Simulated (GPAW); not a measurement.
## TiO2 (Anatase): changed settings of a GW run in GPAW

What do changed inputs do to GW on TiO2 (Anatase)?

Calculated with GPAW 26.7.0; LDA and many-body steps on it, plane waves.

## Step 1: The structure

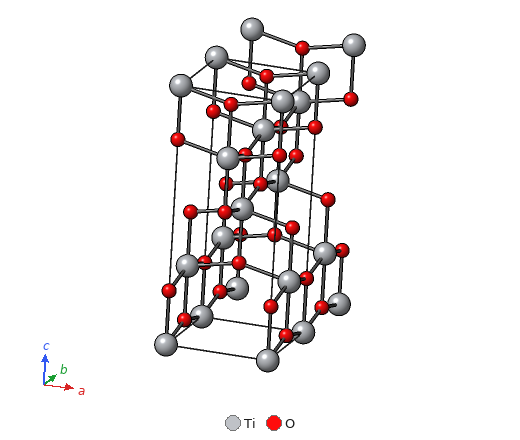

The cell as given, from a free direction (titanium light grey, oxygen red). 1×2×1 cells are drawn. This picture shows the conventional cell, with its axes. Some periodic images of atoms are drawn too.

As a file:

```xyz
6
Lattice="-1.8921 1.8921 4.7573 1.8921 -1.8921 4.7573 1.8921 1.8921 -4.7573" Properties=species:S:1:pos:R:3 pbc="T T T"
Ti    0.0000    0.0000    0.0000
Ti    0.0000    1.8921    2.3786
O     0.0000    0.0000    1.9800
O     0.0000    1.8921    4.3586
O     0.0000    1.8921    0.3987
O     0.0000    0.0000    7.5346
```

The cell and positions come from the Crystallography Open Database and are kept as given unless a step says otherwise.

## Step 2: Base

This step: GPAW 26.7.0; G0W0 on LDA, plane waves, PAW.

G0W0 replaces the xc potential by the self-energy, built once from these orbitals. Only a window of levels is corrected, while the sums run over the empty bands that the input names.

File run.py:

```python
import json
import numpy as np
from gpaw.mpi import world
from gpaw.response.g0w0 import G0W0

gw = G0W0('full.gpw',
    filename='gw',
    kpts=[0, 4, 10],
    bands=(22, 26),
    ecut=40,
    nbands=39,
    integrate_gamma='WS',
    ppa=True)
gw.calculate()
res = {mode: {k: v for k, v in r.items() if k != 'sigma_eskwn'}
       for mode, r in gw.all_results.items()}

if world.rank == 0:
    with open('result.json', 'w') as f:
        json.dump(res, f, default=lambda x: x.tolist())
```

Run with:

```sh
$ mpirun -n 4 gpaw python run.py
```

Numbers of over 12 decimals in the logs are rounded to 6 here.

What it wrote:

```text
Using integrator: PointIntegrator
FrequencyGridDescriptor(from 0.000+0.000j to 0.000+27.211j eV, 2 points)
Nonperiodic BCs:  [False False False]
Using integrator: PointIntegrator
FrequencyGridDescriptor(from 0.000+0.000j to 0.000+27.211j eV, 2 points)
Nonperiodic BCs:  [False False False]
  ___  _ _ _
 |   || | | |
 | | || | | |
 |__ ||_____|
 |___|

BZ k-points: Symmetries present (total): 8

  [... matrices ...]
64 k-points: 4 x 4 x 4 Monkhorst-Pack grid + [1/8,1/8,1/8]
13 k-points in the irreducible part of the Brillouin zone
       k-points in crystal coordinates                weights
   0:     0.00000000    0.00000000    0.00000000          1/64
   1:     0.25000000   -0.25000000    0.00000000          4/64
   2:     0.25000000   -0.25000000    0.25000000          4/64
   3:     0.25000000    0.00000000    0.00000000          8/64
   4:     0.25000000    0.25000000   -0.25000000          2/64
   5:     0.25000000    0.25000000    0.25000000          2/64
   6:     0.50000000    0.00000000    0.25000000          8/64
   7:     0.50000000    0.00000000    0.50000000          4/64
   8:     0.50000000    0.25000000    0.25000000         16/64
   9:     0.50000000    0.25000000    0.50000000          8/64
          ...
  12:     0.50000000    0.50000000    0.50000000          1/64

Distributing spins, k-points and bands (1 x 3 x 4) over 4 processes
Number of blocks: 1

Quasi particle states:
k-points (IBZ indices): [0, 4, 10]
Band range: (22, 26)
  [... matrices ...]
Computational parameters:
Plane wave cut-off: 40 eV
Number of bands: 39
Coulomb cutoff: None
Broadening: 0.1 eV

fxc modes: GW
Kernel: RPA
Using Godby-Needs plasmon-pole approximation:
  Fitting energy: i*E0, E0 = 1.000 Hartree
Summing all q:

Calculating screened Coulomb potential
No Coulomb truncation
FrequencyGridDescriptor(from 0.000+0.000j to 0.000+27.211j eV, 2 points)
Removing empty qpoint cache files...

Calculating chi0 body with:
    Ground state adapter containing:
    Number of spins: 1
    Number of kpoints: 64
    Number of irreducible kpoints: 13
    Number of completely occupied states: 24
    Number of partially occupied states: 24
    Occupied states memory: 12.0 M / cpu

    Linear response parametrization:
    q_c: [0.0, 0.0, 0.0]
    Number of frequency points: 2
    Planewave cutoff: 40.0
    Number of bands: 39
    Number of planewaves: 33
    Broadening (eta): 1e-06
    comm.size: 4
    kncomm.size: 4
    blockcomm.size: 1

    Memory estimate of potentially large arrays:
        chi0_wGG: 0.033234 M / cpu
Integrating chi0 body.

Symmetries of q_c:
    Direct symmetries (Uq -> q): 8
    Indirect symmetries (TUq -> q): 8
In total 16 allowed symmetries.

  [... matrices ...]
13 groups of equivalent kpoints. 79.6875% reduction.

Integral kind: response function
Integrating chi0 head and wings.

Symmetries of q_c:
    Direct symmetries (Uq -> q): 8
    Indirect symmetries (TUq -> q): 8
In total 16 allowed symmetries.

  [... matrices ...]
13 groups of equivalent kpoints. 79.6875% reduction.

Integral kind: response function wings

Calculating chi0 body with:
    Ground state adapter containing:
    Number of spins: 1
    Number of kpoints: 64
    Number of irreducible kpoints: 13
    Number of completely occupied states: 24
    Number of partially occupied states: 24
    Occupied states memory: 12.0 M / cpu

    Linear response parametrization:
[... the further q-points ...]

Results:
f:      Occupation numbers
eps:     KS-eigenvalues [eV]
vxc:     KS vxc [eV]
exx:     Exact exchange [eV]
sigma:   Self-energies [eV]
dsigma:  Self-energy derivatives
Z:       Renormalization factors
qp:      QP-energies [eV]

k-point 0 (0): (0.000, 0.000, 0.000)                GW
band       f     eps     vxc     exx   sigma  dsigma       Z      qp
                                                                   GW
  22   1.000   3.269 -20.473 -25.173   5.067  -0.376   0.727   3.535
  23   1.000   3.269 -20.473 -25.173   5.067  -0.376   0.727   3.535
  24   0.000   5.783 -21.088 -13.009  -4.462  -0.333   0.750   8.495
  25   0.000   6.555 -22.466 -13.423  -5.129  -0.371   0.730   9.410

k-point 1 (4): (0.250, 0.250, -0.250)                GW
band       f     eps     vxc     exx   sigma  dsigma       Z      qp
                                                                   GW
  22   1.000   3.513 -21.348 -25.847   4.981  -0.358   0.736   3.869
  23   1.000   3.513 -21.348 -25.847   4.981  -0.358   0.736   3.869
[...]
k-point 2 (10): (0.500, 0.500, 0.000)                GW
band       f     eps     vxc     exx   sigma  dsigma       Z      qp
                                                                   GW
[...]
23   1.000   3.714 -21.090 -25.674   5.047  -0.365   0.733   4.053
  24   0.000   7.063 -23.044 -13.871  -5.193  -0.384   0.722   9.938
  25   0.000   7.063 -23.044 -13.871  -5.193  -0.384   0.722   9.939
```

Elapsed: 30 s, on 4 MPI ranks of Arm Neoverse V2, shared host; peak memory 2 GiB; 1.9 min of CPU time.

Numbers from this step:

* G0W0 gap on the points computed: 4.442 eV
* least direct G0W0 gap on the computed points: 4.754 eV
* Z at the valence top: 0.7328
* Z at the conduction bottom: 0.7500
* starting gap on the mesh: 2.069 eV
* k of the valence top: 0.5, 0.5, 0
* k of the conduction bottom: 0, 0, 0

The gap on the mesh goes from 2.07 eV to 4.44 eV, a correction of +2.37 eV.

## Step 3: Low response cutoff

Edit run.py of step 2 so:

```diff
@@ -9,3 +9,3 @@
     bands=(22, 26),
-    ecut=40,
+    ecut=10,
     nbands=39,
```

Run with:

```sh
$ mpirun -n 4 gpaw python run.py
```

What it wrote:

```text
Using integrator: PointIntegrator
FrequencyGridDescriptor(from 0.000+0.000j to 0.000+27.211j eV, 2 points)
Nonperiodic BCs:  [False False False]
Using integrator: PointIntegrator
FrequencyGridDescriptor(from 0.000+0.000j to 0.000+27.211j eV, 2 points)
Nonperiodic BCs:  [False False False]
  ___  _ _ _
 |   || | | |
 | | || | | |
 |__ ||_____|
 |___|

BZ k-points: Symmetries present (total): 8

  [... matrices ...]
64 k-points: 4 x 4 x 4 Monkhorst-Pack grid + [1/8,1/8,1/8]
13 k-points in the irreducible part of the Brillouin zone
       k-points in crystal coordinates                weights
   0:     0.00000000    0.00000000    0.00000000          1/64
   1:     0.25000000   -0.25000000    0.00000000          4/64
   2:     0.25000000   -0.25000000    0.25000000          4/64
[...]
9:     0.50000000    0.25000000    0.50000000          8/64
          ...
  12:     0.50000000    0.50000000    0.50000000          1/64

Distributing spins, k-points and bands (1 x 3 x 4) over 4 processes
Number of blocks: 1

Quasi particle states:
k-points (IBZ indices): [0, 4, 10]
Band range: (22, 26)
  [... matrices ...]
Computational parameters:
Plane wave cut-off: 10 eV
Number of bands: 39
Coulomb cutoff: None
Broadening: 0.1 eV

fxc modes: GW
Kernel: RPA
Using Godby-Needs plasmon-pole approximation:
  Fitting energy: i*E0, E0 = 1.000 Hartree
Summing all q:

Calculating screened Coulomb potential
No Coulomb truncation
FrequencyGridDescriptor(from 0.000+0.000j to 0.000+27.211j eV, 2 points)
Removing empty qpoint cache files...

Calculating chi0 body with:
    Ground state adapter containing:
    Number of spins: 1
    Number of kpoints: 64
    Number of irreducible kpoints: 13
    Number of completely occupied states: 24
    Number of partially occupied states: 24
[...]
chi0_wGG: 0.000274658 M / cpu
Integrating chi0 body.

Symmetries of q_c:
    Direct symmetries (Uq -> q): 8
    Indirect symmetries (TUq -> q): 8
In total 16 allowed symmetries.

  [... matrices ...]
13 groups of equivalent kpoints. 79.6875% reduction.

Integral kind: response function
Integrating chi0 head and wings.

Symmetries of q_c:
    Direct symmetries (Uq -> q): 8
    Indirect symmetries (TUq -> q): 8
In total 16 allowed symmetries.

  [... matrices ...]
13 groups of equivalent kpoints. 79.6875% reduction.

Integral kind: response function wings

Calculating chi0 body with:
    Ground state adapter containing:
    Number of spins: 1
    Number of kpoints: 64
    Number of irreducible kpoints: 13
    Number of completely occupied states: 24
    Number of partially occupied states: 24
    Occupied states memory: 12.0 M / cpu

    Linear response parametrization:
[... the further q-points ...]

Results:
f:      Occupation numbers
eps:     KS-eigenvalues [eV]
vxc:     KS vxc [eV]
exx:     Exact exchange [eV]
sigma:   Self-energies [eV]
dsigma:  Self-energy derivatives
Z:       Renormalization factors
qp:      QP-energies [eV]

k-point 0 (0): (0.000, 0.000, 0.000)                GW
band       f     eps     vxc     exx   sigma  dsigma       Z      qp
                                                                   GW
  22   1.000   3.269 -20.473 -25.173   3.709  -0.248   0.801   2.475
  23   1.000   3.269 -20.473 -25.173   3.709  -0.248   0.801   2.475
  24   0.000   5.783 -21.088 -13.009  -3.307  -0.244   0.804   9.618
[...]
k-point 1 (4): (0.250, 0.250, -0.250)                GW
band       f     eps     vxc     exx   sigma  dsigma       Z      qp
                                                                   GW
[...]
k-point 2 (10): (0.500, 0.500, 0.000)                GW
band       f     eps     vxc     exx   sigma  dsigma       Z      qp
                                                                   GW
[...]
24   0.000   7.063 -23.044 -13.871  -3.930  -0.269   0.788  11.194
  25   0.000   7.063 -23.044 -13.871  -3.929  -0.269   0.788  11.194
```

It took 31 s on 4 MPI ranks; peak memory 2 GiB.

Numbers from this step:

- G0W0 gap on the points computed: 6.587 eV
- least direct G0W0 gap on the computed points: 6.958 eV
- Z at the valence top: 0.8027
- Z at the conduction bottom: 0.8036
- starting gap on the mesh: 2.069 eV
- k of the valence top: 0.5, 0.5, 0
- k of the conduction bottom: 0, 0, 0

## Step 4: Fewer bands

Edit run.py of step 3 so:

```diff
@@ -9,4 +9,4 @@
     bands=(22, 26),
-    ecut=10,
-    nbands=39,
+    ecut=40,
+    nbands=34,
     integrate_gamma='WS',
```

Run with:

```sh
$ mpirun -n 4 gpaw python run.py
```

What it wrote:

```text
Using integrator: PointIntegrator
FrequencyGridDescriptor(from 0.000+0.000j to 0.000+27.211j eV, 2 points)
Nonperiodic BCs:  [False False False]
Using integrator: PointIntegrator
FrequencyGridDescriptor(from 0.000+0.000j to 0.000+27.211j eV, 2 points)
Nonperiodic BCs:  [False False False]
  ___  _ _ _
 |   || | | |
 | | || | | |
 |__ ||_____|
 |___|

BZ k-points: Symmetries present (total): 8

  [... matrices ...]
64 k-points: 4 x 4 x 4 Monkhorst-Pack grid + [1/8,1/8,1/8]
13 k-points in the irreducible part of the Brillouin zone
       k-points in crystal coordinates                weights
   0:     0.00000000    0.00000000    0.00000000          1/64
   1:     0.25000000   -0.25000000    0.00000000          4/64
   2:     0.25000000   -0.25000000    0.25000000          4/64
[...]
9:     0.50000000    0.25000000    0.50000000          8/64
          ...
  12:     0.50000000    0.50000000    0.50000000          1/64

Distributing spins, k-points and bands (1 x 3 x 4) over 4 processes
Number of blocks: 1

Quasi particle states:
k-points (IBZ indices): [0, 4, 10]
Band range: (22, 26)
  [... matrices ...]
Computational parameters:
Plane wave cut-off: 40 eV
Number of bands: 34
Coulomb cutoff: None
Broadening: 0.1 eV

fxc modes: GW
Kernel: RPA
Using Godby-Needs plasmon-pole approximation:
  Fitting energy: i*E0, E0 = 1.000 Hartree
Summing all q:

Calculating screened Coulomb potential
No Coulomb truncation
FrequencyGridDescriptor(from 0.000+0.000j to 0.000+27.211j eV, 2 points)
Removing empty qpoint cache files...

Calculating chi0 body with:
    Ground state adapter containing:
    Number of spins: 1
    Number of kpoints: 64
    Number of irreducible kpoints: 13
    Number of completely occupied states: 24
    Number of partially occupied states: 24
[...]
chi0_wGG: 0.033234 M / cpu
Integrating chi0 body.

Symmetries of q_c:
    Direct symmetries (Uq -> q): 8
    Indirect symmetries (TUq -> q): 8
In total 16 allowed symmetries.

  [... matrices ...]
13 groups of equivalent kpoints. 79.6875% reduction.

Integral kind: response function
Integrating chi0 head and wings.

Symmetries of q_c:
    Direct symmetries (Uq -> q): 8
    Indirect symmetries (TUq -> q): 8
In total 16 allowed symmetries.

  [... matrices ...]
13 groups of equivalent kpoints. 79.6875% reduction.

Integral kind: response function wings

Calculating chi0 body with:
    Ground state adapter containing:
    Number of spins: 1
    Number of kpoints: 64
    Number of irreducible kpoints: 13
    Number of completely occupied states: 24
    Number of partially occupied states: 24
    Occupied states memory: 12.0 M / cpu

    Linear response parametrization:
[... the further q-points ...]

Results:
f:      Occupation numbers
eps:     KS-eigenvalues [eV]
vxc:     KS vxc [eV]
exx:     Exact exchange [eV]
sigma:   Self-energies [eV]
dsigma:  Self-energy derivatives
Z:       Renormalization factors
qp:      QP-energies [eV]

k-point 0 (0): (0.000, 0.000, 0.000)                GW
band       f     eps     vxc     exx   sigma  dsigma       Z      qp
                                                                   GW
  22   1.000   3.269 -20.473 -25.173   4.999  -0.402   0.713   3.482
  23   1.000   3.269 -20.473 -25.173   4.999  -0.402   0.713   3.482
  24   0.000   5.783 -21.088 -13.009  -4.359  -0.365   0.733   8.509
[...]
k-point 1 (4): (0.250, 0.250, -0.250)                GW
band       f     eps     vxc     exx   sigma  dsigma       Z      qp
                                                                   GW
[...]
k-point 2 (10): (0.500, 0.500, 0.000)                GW
band       f     eps     vxc     exx   sigma  dsigma       Z      qp
                                                                   GW
[...]
24   0.000   7.063 -23.044 -13.871  -5.092  -0.451   0.689   9.875
  25   0.000   7.063 -23.044 -13.871  -5.092  -0.451   0.689   9.875
```

Run time: 26 s. Hardware: 4 MPI ranks; peak memory 2 GiB.

This step gave:

```
G0W0 gap on the points computed              : 4.491 eV
least direct G0W0 gap on the computed points : 4.828 eV
Z at the valence top                         : 0.7225
Z at the conduction bottom                   : 0.7328
starting gap on the mesh                     : 2.069 eV
k of the valence top                         : 0.5, 0.5, 0
k of the conduction bottom                   : 0, 0, 0
```

(Continued in part 2 of 2.)

[Paths, hosts, dates, memory and timing lines, banners, echoed tables and standing remarks are left out of the program output.]

[Logs are printed without paths, hosts, clocks, repeated set-up lines and the standing remarks that a program may print on its own settings, such as how far it seeks lower states.]

[Runs of the session that timed out or met a known fault of the program may be left out.]

[Hosts, paths, dates, database ids (printed as entryN), source tags and the programs' standing remarks are cut or masked in the printed files.]
